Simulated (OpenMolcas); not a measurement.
Run report: Cr⁴⁺, multiconfigurational calculation

System: Cr⁴⁺, among 2 point charges of −3 e at 1.89 Å, linear (D∞h), whose field is part of the energies.
Method: state-averaged SS-CASPT2, IPEA shift 0.25, imaginary shift 0.1 hartree, closed shells 3s 3p correlated, active space 2 electrons in the shell 3d, basis ANO-RCC-VDZP, DKH2 scalar Hamiltonian, spin-orbit coupling by RASSI with atomic mean-field integrals (OpenMolcas).

### Input
```
&GATEWAY
Coord
1

Cr 0.0 0.0 0.0
Basis=ANO-RCC-VDZP
Group=XYZ
NoMove
AngMom=0.0 0.0 0.0
AMFI
XField
1 Angstrom 0
0.000000 0.000000 1.890000 -3.000000
&SEWARD
&RASSCF
FileOrb=start.orb
Symmetry=1
Spin=3
nActEl=2 0 0
Inactive=3 6
Ras2=5 0
CIRoot=10 10 1
SDav=10
CIMx=300
Iter=120 100
PrWF=0.3
OrbListing=Nothing
MaxOrb=0
>>> COPY $Project.JobIph JOB001
&RASSCF
FileOrb=start.orb
Symmetry=1
Spin=1
nActEl=2 0 0
Inactive=3 6
Ras2=5 0
CIRoot=15 15 1
SDav=15
CIMx=300
Iter=120 100
PrWF=0.3
OrbListing=Nothing
MaxOrb=0
>>> COPY $Project.JobIph JOB002
&RASSI
NrOfJobIphs=2 10 15
1 2 3 4 5 6 7 8 9 10
1 2 3 4 5 6 7 8 9 10 11 12 13 14 15
IphNames
JOB001
JOB002
EJob
SpinOrbit
DIPRint=1.0
SOCoupling=1000.0
Subsets=2
Property=9
'ANGMOM' 1 'ANGMOM' 2 'ANGMOM' 3 'MLTPL  1' 1 'MLTPL  1' 2 'MLTPL  1' 3
'AMFI' 1 'AMFI' 2 'AMFI' 3
SOProperty=3
'ANGMOM' 1 'ANGMOM' 2 'ANGMOM' 3
>>> COPY JOB001 $Project.JobIph
&CASPT2
Multistate=10 1 2 3 4 5 6 7 8 9 10
NoMult
Frozen=2 3
IPEA=0.25
Imaginary=0.1
MaxIter=60
WThr=0.0 0.3 0.05
PrWF=0.5
NoMix
>>> COPY JOB002 $Project.JobIph
&CASPT2
Multistate=15 1 2 3 4 5 6 7 8 9 10 11 12 13 14 15
NoMult
Frozen=2 3
IPEA=0.25
Imaginary=0.1
MaxIter=60
WThr=0.0 0.3 0.05
PrWF=0.5
NoMix
```

The file start.orb holds starting orbitals from an earlier step. A driver script formed the levels outside the program, from RASSI's spin-orbit matrix and the CASPT2 energies (for multi-state variants, the effective Hamiltonian), averaged over the components of each term or state. The log and the time are those of the CASPT2 step.

Command:
```bash
OMP_NUM_THREADS=1 MOLCAS_MEM=1689 MOLCAS_PROJECT=a pymolcas a.inp > a.log  # once for each step of the input, in one work folder
```

### The program's output (extracts)
```
--- CASPT2 ---
Orbital specifications:
      -----------------------

      Symmetry species                           1   2
                                                ag  au
      Frozen orbitals                            2   3
      Inactive orbitals                          1   3
      Active orbitals                            5   0
      Secondary orbitals                         7  13
      Deleted orbitals                           0   0
      Number of basis functions                 15  19
Type of calculation                        SS-CASPT2
      Fock operator                              state-specific
      IPEA shift                                 0.25
      Real shift                                 0.00
      Imaginary shift                            0.10
      The input orbitals will be transformed to quasi-canonical
Reference energy:       -1052.7578959495
      E2 (Non-variational):      -0.2352410731
      Shift correction:          -0.0000667504
      E2 (Variational):          -0.2353078234
      Total energy:           -1052.9932037730
      Residual norm:              0.0000002021
      Reference weight:           0.96331
      Contributions to the CASPT2 correlation energy
      Active & Virtual Only:         -0.0056648678
      One Inactive Excited:          -0.0784247833
      Two Inactive Excited:          -0.1511514220
Reference energy:       -1052.7535602649
      E2 (Non-variational):      -0.2311694943
      Shift correction:          -0.0000662537
      E2 (Variational):          -0.2312357479
      Total energy:           -1052.9847960128
      Residual norm:              0.0000002307
      Reference weight:           0.96386
      Contributions to the CASPT2 correlation energy
      Active & Virtual Only:         -0.0035437286
      One Inactive Excited:          -0.0786609913
      Two Inactive Excited:          -0.1489647743
::    CASPT2 Root  1     Total energy:  -1052.99320377
::    CASPT2 Root  2     Total energy:  -1052.98479601
::    CASPT2 Root  3     Total energy:  -1052.98479601
::    CASPT2 Root  4     Total energy:  -1052.96710024
::    CASPT2 Root  5     Total energy:  -1052.96710025
::    CASPT2 Root  6     Total energy:  -1052.95226023
::    CASPT2 Root  7     Total energy:  -1052.95226054
::    CASPT2 Root  8     Total energy:  -1052.89967641
::    CASPT2 Root  9     Total energy:  -1052.83980958
::    CASPT2 Root 10     Total energy:  -1052.83980956
--- CASPT2 ---
Orbital specifications:
      -----------------------

      Symmetry species                           1   2
                                                ag  au
      Frozen orbitals                            2   3
      Inactive orbitals                          1   3
      Active orbitals                            5   0
      Secondary orbitals                         7  13
      Deleted orbitals                           0   0
      Number of basis functions                 15  19
Type of calculation                        SS-CASPT2
      Fock operator                              state-specific
      IPEA shift                                 0.25
      Real shift                                 0.00
      Imaginary shift                            0.10
      The input orbitals will be transformed to quasi-canonical
Reference energy:       -1052.7013308925
      E2 (Non-variational):      -0.2362922661
      Shift correction:          -0.0000661272
      E2 (Variational):          -0.2363583933
      Total energy:           -1052.9376892858
      Residual norm:              0.0000000823
      Reference weight:           0.96339
      Contributions to the CASPT2 correlation energy
      Active & Virtual Only:         -0.0048672287
      One Inactive Excited:          -0.0838772692
      Two Inactive Excited:          -0.1475477682
Reference energy:       -1052.7013308925
      E2 (Non-variational):      -0.2362922661
      Shift correction:          -0.0000661272
      E2 (Variational):          -0.2363583933
      Total energy:           -1052.9376892857
      Residual norm:              0.0000000823
      Reference weight:           0.96339
      Contributions to the CASPT2 correlation energy
      Active & Virtual Only:         -0.0048672287
      One Inactive Excited:          -0.0838772692
      Two Inactive Excited:          -0.1475477682
::    CASPT2 Root  1     Total energy:  -1052.93768929
::    CASPT2 Root  2     Total energy:  -1052.93768929
::    CASPT2 Root  3     Total energy:  -1052.94473507
::    CASPT2 Root  4     Total energy:  -1052.92008352
::    CASPT2 Root  5     Total energy:  -1052.92008352
::    CASPT2 Root  6     Total energy:  -1052.89179934
::    CASPT2 Root  7     Total energy:  -1052.89178272
::    CASPT2 Root  8     Total energy:  -1052.88174186
::    CASPT2 Root  9     Total energy:  -1052.88174268
::    CASPT2 Root 10     Total energy:  -1052.82723681
::    CASPT2 Root 11     Total energy:  -1052.82725465
::    CASPT2 Root 12     Total energy:  -1052.79136463
::    CASPT2 Root 13     Total energy:  -1052.79136462
::    CASPT2 Root 14     Total energy:  -1052.78740565
::    CASPT2 Root 15     Total energy:  -1052.69068453
```

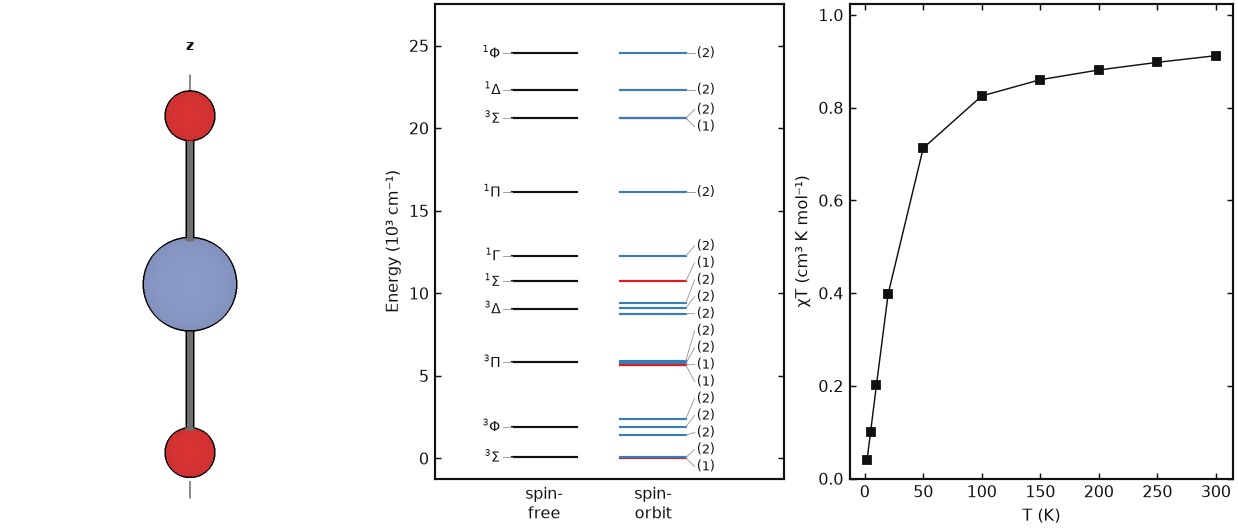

**Figure 1.** Cr⁴⁺ (3d²) among 2 point charges of −3 e at 1.89 Å, arranged as: linear (D∞h), with its levels and susceptibility. Labels give the representation in O, Td, D4 or D3 as the site allows (double group for half-integer spin) where it could be assigned and, in brackets, the degeneracy; spin-free states, where drawn, share the zero of the spin-orbit levels. Powder susceptibility by Van Vleck's formula. The ground level is non-degenerate, 100 % from states of spin multiplicity 3. The next level lies at 54 cm⁻¹. The lowest spin-free state is ³Σ; of the same spin there follow at 1,850 cm⁻¹ (³Φ), 5,730 cm⁻¹ (³Π) and 8,990 cm⁻¹ (³Δ) above it. χT is 0.0402 cm³ K mol⁻¹ at 2 K and 0.912 at 300 K, an effective moment of 2.70 μB.

### Key numbers

```
                                 quantity                      value
                                  outcome                  converged
      energy of the lowest spin-free term        −1052.99320 hartree
    energy of the lowest spin-orbit level        −1052.99354 hartree
                CASPT2 correlation energy            −0.2353 hartree
largest spread among components of a term                   3.9 cm⁻¹
                  lowest reference weight                      0.956
                                 hardware  1 CPU thread, shared host
                                wall time                      1.7 s
```

### Notes

Limits: point charges lack covalency, field too small at true ligand charges.
